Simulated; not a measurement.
# SnO2: the cost of one run

Method: DFT PBEsol, scalar-relativistic, plane waves, PAW.

### Step 1. Starting point

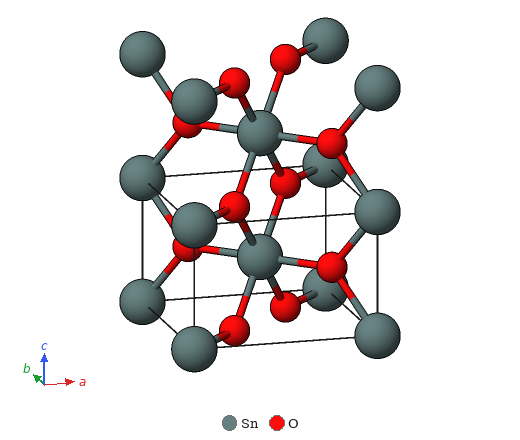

The starting structure, seen slightly off an axis (tin teal, oxygen red). 1×1×2 cells are drawn. Atoms on the faces are drawn again on the opposite ones.

Coordinates:

```
Sn O
1.0
     4.76872    0.00000    0.00000
     0.00000    4.76872    0.00000
     0.00000    0.00000    3.21137
Sn O
2 4
Direct
  0.00000 0.00000 0.00000
  0.50000 0.50000 0.50000
  0.30630 0.30630 0.00000
  0.19370 0.80630 0.50000
  0.69370 0.69370 0.00000
  0.80630 0.19370 0.50000
```

It is the result of an earlier relaxation at this level (volume 12.17 Å³/atom; gap on the mesh: 0.92 eV).

### Step 2. The scan

The energy is mapped over a normal mode and a strain (zone-centre modes of the cell shown) (x along [1 0 0], y along [0 1 0], z along [0 0 1] of the conventional cell).

First coordinate, amplitude of mode 4 (103 cm⁻¹), largest displacement in the unstrained cell: 7 values from −0.6 Å. Second coordinate, equal normal strain along x, y and z: 7 values from −2.50 %.

Nothing else is relaxed (the pattern is fixed in fractional coordinates). Energies count from the relaxed high-symmetry cell. Points are written as (first, second).

The modes come from a phonon run on the reference cell, made beforehand.

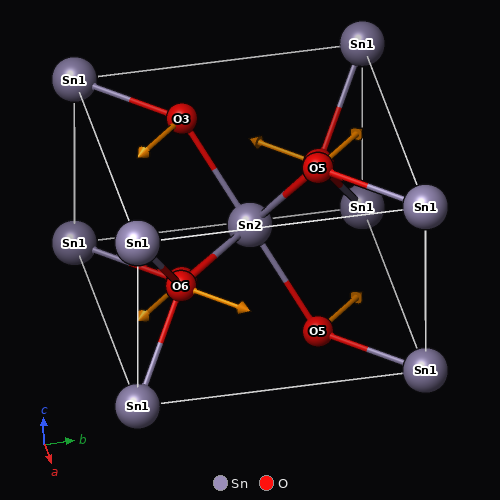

The reference structure; orange arrows give the pattern of the mode.

Displacement patterns for an amplitude of 1 (Å):

| atom | x1 | y1 | z1 |
| --- | --- | --- | --- |
| Sn1 | 0.000 | 0.000 | 0.000 |
| Sn2 | 0.000 | 0.000 | 0.000 |
| O3 | 0.707 | -0.707 | 0.000 |
| O4 | -0.707 | -0.707 | 0.000 |
| O5 | -0.707 | 0.707 | 0.000 |
| O6 | 0.707 | 0.707 | 0.000 |

### Step 3. Point (−0.2 Å, −2.50 %)

input.yaml

```yaml
crystal:
  lattice:
    - [4.6495062336, 0.0, 0.0]
    - [0.0, 4.6495062336, 0.0]
    - [0.0, 0.0, 3.1310849569]
  atoms:
    - { symbol: Sn, position: [0.0, 0.0, 0.0] }
    - { symbol: Sn, position: [0.5, 0.5, 0.5] }
    - { symbol: O, position: [0.2767458494, 0.3358502854, 0.0] }
    - { symbol: O, position: [0.2232541506, 0.8358502854, 0.5] }
    - { symbol: O, position: [0.7232541506, 0.6641497146, 0.0] }
    - { symbol: O, position: [0.7767458494, 0.1641497146, 0.5] }
basis:
  ecutwfc: 520.0
kpoints:
  mp_grid: { grid: [6, 6, 8] }
hamiltonian:
  xc: pbesol
  pseudopotentials: { kind: paw, paw: { folder: soft_1 } }
scf:
  occupations: { method: gaussian, width: 0.05 }
output:
  forces: true
  stress: true
  eigenvalues: true
```

The run is started by

```console
> dft run input.yaml --threads 2 --pin off --max-ram 4096MiB --backend cpu --events-out ev --progress --plain --runs-dir out
```

**Question.** How long does this run take on 2 threads of Arm Neoverse N1, shared host, and how much memory does it need?

About 13 s, with a peak of 0.44 GiB.
